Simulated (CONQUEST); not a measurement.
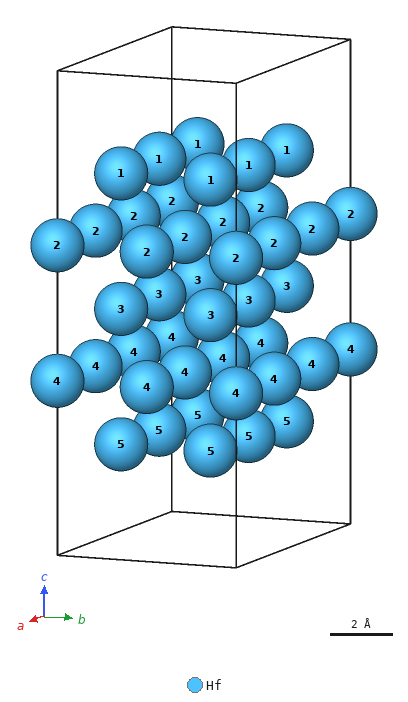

**Figure 1.** The input geometry (spheres-only view of the 3 × 2 repeat of the cell, with the vacuum cut short, seen slightly off an axis; atoms are numbered from 1 in the order of the input).

**Density-of-states run, with input and output: Hf**

The run: density-of-states run of Hf (slab, 5 atoms in the cell). Method and program: Kohn-Sham DFT of a periodic cell, LDA, PseudoDojo NC LDA, no spin polarisation (CONQUEST 1.3).

The structure derives from an entry of the Crystallography Open Database. It belongs to a series of runs on one base structure; here: the (1 0 0) slab of Hf, cut from the database cell, not relaxed.

Input:
```
IO.Title Hf
IO.Coordinates coords.dat
IO.FractionalAtomicCoords F
IO.Iprint 2
IO.Iprint_init 1
General.NumberOfSpecies 1
General.PseudopotentialType hamann
AtomMove.TypeOfRun static
AtomMove.FullStress T
Grid.GridCutoff 80
DM.SolutionMethod diagon
Diag.MPMesh T
Diag.GammaCentred T
Diag.MPMeshX 6
Diag.MPMeshY 6
Diag.MPMeshZ 1
Diag.kT 0.00367493
minE.SCTolerance 1e-6
SC.MaxIters 100
IO.AtomChargeOutput T
SC.KerkerPreCondition T
SC.KerkerFactor 0.3
SC.LinearMixingFactor 0.3
IO.writeDOS T
IO.write_proj_DOS T
%block ChemicalSpeciesLabel
1 178.490 Hf
%endblock
```

Hardware: 1 thread of AMD EPYC (Zen 3), 189 GiB of memory available, shared host.

Command:
```bash
Conquest, then PostProcessCQ with the Process lines added to Conquest_input
```

What the program printed:
```
Simulation cell dimensions:     5.9329 a0 x     5.9329 a0 x    45.1267 a0

      Atomic coordinates (a0)
         Atom         X         Y         Z  Species
            1    2.9664    2.9664   30.9537        1
            2    0.0000    0.0000   26.7585        1
            3    2.9664    2.9664   22.5633        1
            4    0.0000    0.0000   18.3681        1
            5    2.9664    2.9664   14.1729        1

         Monkhorst-Pack mesh:   6 x   6 x   1 gamma-centred
        This calculation includes non-local pseudopotentials,
         with a maximum core radius of      8.18838327

    Job title: Hf
    Job to be run: static calculation

    Ground state search:
      Support functions represented with PAO basis
      1:1 PAO to SF mapping
      Non-spin-polarised electrons
      Solving for the K matrix using diagonalisation
      Using Fermi-Dirac smearing

    Integration grid size:     24 x   24 x  192

    Integration grid spacing:  0.247 a0 x 0.247 a0 x 0.235 a0

    Number of species:  1
    --------------------------------------------------------
    |   #  mass (au)  Charge (e)  SF Rad (a0)  NSF  Label  |
    --------------------------------------------------------
    |   1    178.490      12.000        8.652   19  Hf     |
    --------------------------------------------------------
          SCF tolerance:                 0.00000100
          SCF iterations:               100

    LibXC version:  6. 2. 2
    Using the LDA functional Slater exchange
    Using the LDA functional Perdew & Wang

           radial cut-off to be used is taken to be max PAO cut-off radius for this species:    8.188383

           greatest ang. mom. for making density from PAOs:  2
    Minimum blocs/proc is     1728. Maximum blocs/proc is     1728
    set_atom_dens: In set_atomic_density, electrons :      60.000000000000
 matrix_size & matrix_size_padH =           95          95

    Screened ion int: energy:    -187.549521384650 Ha

    new_SC_potl: Starting.  Tolerance:  0.10000E-05

    PulayMixSC: Starting Pulay mixing, A_up =  0.300 A_dn =  0.300
    PulayMixSC: Spin non-polarised calculation.
    PulayMixSC: with Kerker preconditioning, q0 =  0.300
          Harris-Foulkes Energy            :      -282.171166310839624 Ha
          GroundState Energy (E-(1/2)TS)   :      -282.174575920641530 Ha
          Free Energy (E-TS)               :      -282.177985530443436 Ha
          DFT Total Energy                 :      -280.736154630511464 Ha
          Total number of electrons        :        60.000000000002146
    PulayMixSC: Pulay iteration     1 residual:              0.23118E-02
          Harris-Foulkes Energy            :      -282.147988334079741 Ha
          GroundState Energy (E-(1/2)TS)   :      -282.151436557164175 Ha
          Free Energy (E-TS)               :      -282.154884780248608 Ha
          DFT Total Energy                 :      -281.085849024558001 Ha
          Total number of electrons        :        60.000036776299517
    PulayMixSC: Pulay iteration     2 residual:              0.19660E-02
          Harris-Foulkes Energy            :      -282.089944228648449 Ha
          GroundState Energy (E-(1/2)TS)   :      -282.094744185474838 Ha
          Free Energy (E-TS)               :      -282.099544142301227 Ha
          DFT Total Energy                 :      -282.031193824142747 Ha
          Total number of electrons        :        60.000174767352227
    PulayMixSC: Pulay iteration     3 residual:              0.86171E-03
          Harris-Foulkes Energy            :      -282.093933098932098 Ha
          GroundState Energy (E-(1/2)TS)   :      -282.098149933752268 Ha
          Free Energy (E-TS)               :      -282.102366768572494 Ha
          DFT Total Energy                 :      -281.789449378260542 Ha
          Total number of electrons        :        60.000092904615478
    PulayMixSC: Pulay iteration     4 residual:              0.88165E-03
          Harris-Foulkes Energy            :      -282.078738988417172 Ha
          GroundState Energy (E-(1/2)TS)   :      -282.083739988492084 Ha
          Free Energy (E-TS)               :      -282.088740988566997 Ha
          DFT Total Energy                 :      -282.005977715337508 Ha
          Total number of electrons        :        60.000096770434091
    PulayMixSC: Pulay iteration     5 residual:              0.35158E-03
          Harris-Foulkes Energy            :      -282.076443087981829 Ha
          GroundState Energy (E-(1/2)TS)   :      -282.081602503157512 Ha
          Free Energy (E-TS)               :      -282.086761918333195 Ha
          DFT Total Energy                 :      -282.042481156005749 Ha
          Total number of electrons        :        60.000117037996723
    PulayMixSC: Pulay iteration     6 residual:              0.22270E-03
          Harris-Foulkes Energy            :      -282.075070888610298 Ha
          GroundState Energy (E-(1/2)TS)   :      -282.080314575668808 Ha
          Free Energy (E-TS)               :      -282.085558262727318 Ha
          DFT Total Energy                 :      -282.051697355003967 Ha
          Total number of electrons        :        60.000122771549073
    PulayMixSC: Pulay iteration     7 residual:              0.17939E-03
          Harris-Foulkes Energy            :      -282.073461434781848 Ha
          GroundState Energy (E-(1/2)TS)   :      -282.078839782300918 Ha
          Free Energy (E-TS)               :      -282.084218129819988 Ha
          DFT Total Energy                 :      -282.069821063946392 Ha
          Total number of electrons        :        60.000117608348063
    PulayMixSC: Pulay iteration     8 residual:              0.12505E-03
          Harris-Foulkes Energy            :      -282.073544794002601 Ha
          GroundState Energy (E-(1/2)TS)   :      -282.078904997251584 Ha
          Free Energy (E-TS)               :      -282.084265200500511 Ha
          DFT Total Energy                 :      -282.067376876094954 Ha
          Total number of electrons        :        60.000117209629629
    PulayMixSC: Pulay iteration     9 residual:              0.10974E-03
          Harris-Foulkes Energy            :      -282.073017203187646 Ha
          GroundState Energy (E-(1/2)TS)   :      -282.078394446401091 Ha
          Free Energy (E-TS)               :      -282.083771689614480 Ha
          DFT Total Energy                 :      -282.068720440554557 Ha
          Total number of electrons        :        60.000131147137672
    PulayMixSC: Pulay iteration    10 residual:              0.88270E-04
          Harris-Foulkes Energy            :      -282.072972234610688 Ha
          GroundState Energy (E-(1/2)TS)   :      -282.078349046971255 Ha
          Free Energy (E-TS)               :      -282.083725859331821 Ha
          DFT Total Energy                 :      -282.068420059803998 Ha
          Total number of electrons        :        60.000132304751730
[... 26 further cycles ...]
    PulayMixSC: Pulay iteration    37 residual:              0.64400E-05
          Harris-Foulkes Energy            :      -282.071770169419437 Ha
          GroundState Energy (E-(1/2)TS)   :      -282.077274423246195 Ha
          Free Energy (E-TS)               :      -282.082778677072952 Ha
          DFT Total Energy                 :      -282.071811761669721 Ha
          Total number of electrons        :        60.000127584506387
    PulayMixSC: Pulay iteration    38 residual:              0.59453E-05
          Harris-Foulkes Energy            :      -282.071786066132347 Ha
          GroundState Energy (E-(1/2)TS)   :      -282.077291100109392 Ha
          Free Energy (E-TS)               :      -282.082796134086379 Ha
          DFT Total Energy                 :      -282.071813515461031 Ha
          Total number of electrons        :        60.000116620110283
    PulayMixSC: Pulay iteration    39 residual:              0.38226E-05
          Harris-Foulkes Energy            :      -282.071789884845373 Ha
          GroundState Energy (E-(1/2)TS)   :      -282.077294409179046 Ha
          Free Energy (E-TS)               :      -282.082798933512663 Ha
          DFT Total Energy                 :      -282.071813114689746 Ha
          Total number of electrons        :        60.000121444864469
    PulayMixSC: Pulay iteration    40 residual:              0.35519E-05
          Harris-Foulkes Energy            :      -282.071790374511750 Ha
          GroundState Energy (E-(1/2)TS)   :      -282.077294829689663 Ha
          Free Energy (E-TS)               :      -282.082799284867633 Ha
          DFT Total Energy                 :      -282.071812866663720 Ha
          Total number of electrons        :        60.000123307589227
    PulayMixSC: Pulay iteration    41 residual:              0.34555E-05
          Harris-Foulkes Energy            :      -282.071791289284761 Ha
          GroundState Energy (E-(1/2)TS)   :      -282.077295979340647 Ha
          Free Energy (E-TS)               :      -282.082800669396534 Ha
          DFT Total Energy                 :      -282.071813185186556 Ha
          Total number of electrons        :        60.000123334608496
    PulayMixSC: Pulay iteration    42 residual:              0.31863E-05
          Harris-Foulkes Energy            :      -282.071796271698872 Ha
          GroundState Energy (E-(1/2)TS)   :      -282.077301892277717 Ha
          Free Energy (E-TS)               :      -282.082807512856562 Ha
          DFT Total Energy                 :      -282.071812292961965 Ha
          Total number of electrons        :        60.000117043669412
    PulayMixSC: Pulay iteration    43 residual:              0.25962E-05
          Harris-Foulkes Energy            :      -282.071800037426215 Ha
          GroundState Energy (E-(1/2)TS)   :      -282.077306361891317 Ha
          Free Energy (E-TS)               :      -282.082812686356419 Ha
          DFT Total Energy                 :      -282.071812380955294 Ha
          Total number of electrons        :        60.000116394751366
    PulayMixSC: Pulay iteration    44 residual:              0.21836E-05
          Harris-Foulkes Energy            :      -282.071803734349032 Ha
          GroundState Energy (E-(1/2)TS)   :      -282.077310787136582 Ha
          Free Energy (E-TS)               :      -282.082817839924189 Ha
          DFT Total Energy                 :      -282.071811032378832 Ha
          Total number of electrons        :        60.000120715642744
    PulayMixSC: Pulay iteration    45 residual:              0.16969E-05
          Harris-Foulkes Energy            :      -282.071808640185395 Ha
          GroundState Energy (E-(1/2)TS)   :      -282.077316620862064 Ha
          Free Energy (E-TS)               :      -282.082824601538732 Ha
          DFT Total Energy                 :      -282.071809537672266 Ha
          Total number of electrons        :        60.000126263836897
    PulayMixSC: Pulay iteration    46 residual:              0.57834E-06
    PulayMixSC: Reached SCF tolerance of  0.57834E-06 after     46 iterations
      | Number of electrons      =        60.000126
      |* band energy as 2Tr[K.H] =       -68.542325979220053 Ha
      |  screened ion-ion energy =      -187.549521384650205 Ha
      |  Ha correction           =        -0.965304904383921 Ha
      |  XC correction           =       -25.014605573911098 Ha
      | GS Energy as E-(1/2)TS   =      -282.077316620862064 Ha
      | Free Energy as E-TS      =      -282.082824601538732 Ha
      |* Harris-Foulkes energy   =      -282.071808640185395 Ha
      |* DFT total energy        =      -282.071809537672266 Ha
      |  estimated accuracy      =         0.000000897486871 Ha
    get_E_and_F: Change in energy during last step of electronic optimisation: -0.49058E-05

    BIBLIOGRAPHY: Please consider citing the following references in the conquest.bib file

    CONQUEST:         Bowler2002pt, Miyazaki2004, Nakata2020
    Basis:            Bowler2019
    DM:               Bowler:2006xr
    Pseudopotentials: Hamann2013, Bowler2019
    XC references from LibXC:
      P. A. M. Dirac.,  Math. Proc. Cambridge Philos. Soc. 26, 376 (1930)
```

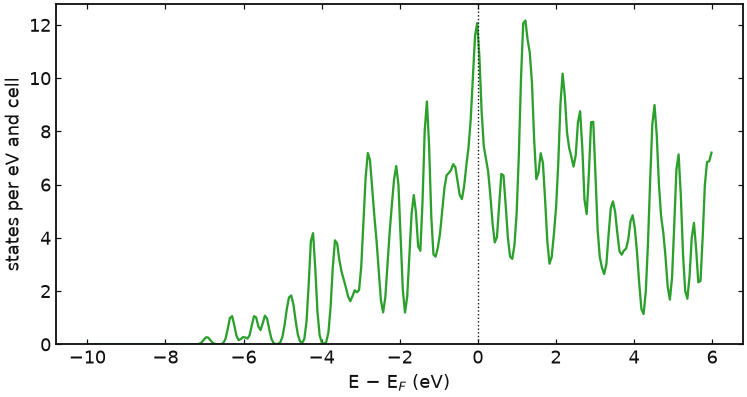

**Figure 2.** Density of states from the levels on the mesh of the run, whose fine structure reflects that mesh, with energies from the Fermi level of the run. At the top of the window the curve may fall because the computed bands end.

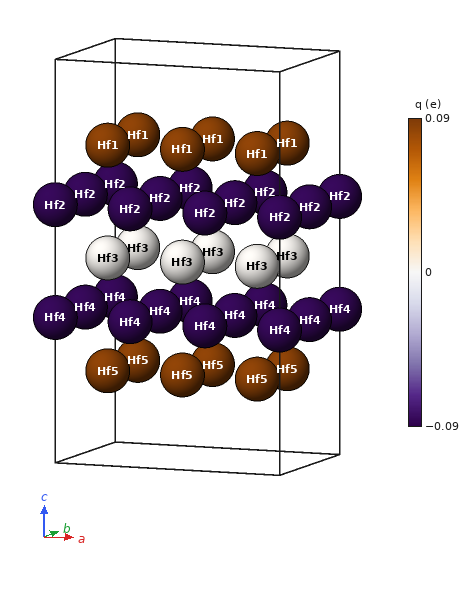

**Figure 3.** Mulliken charges, as the colour of each atom (spheres-only view of the 3 × 2 repeat of the cell, with the vacuum cut short, seen slightly off an axis; atoms are numbered from 1 in the order of the input). By element: Hf −0.09 to +0.08 e.

Key numbers:

```csv
quantity,value
outcome,converged
electrons treated,60
free energy,−7675.8647 eV
Fermi energy of the self-consistent step,−4.904 eV
gap on the k-point mesh,none (metallic)
wall time,5.9 min
peak memory,0.6 GiB
```

Notes:

Spin–orbit coupling is left out, which matters for Hf.
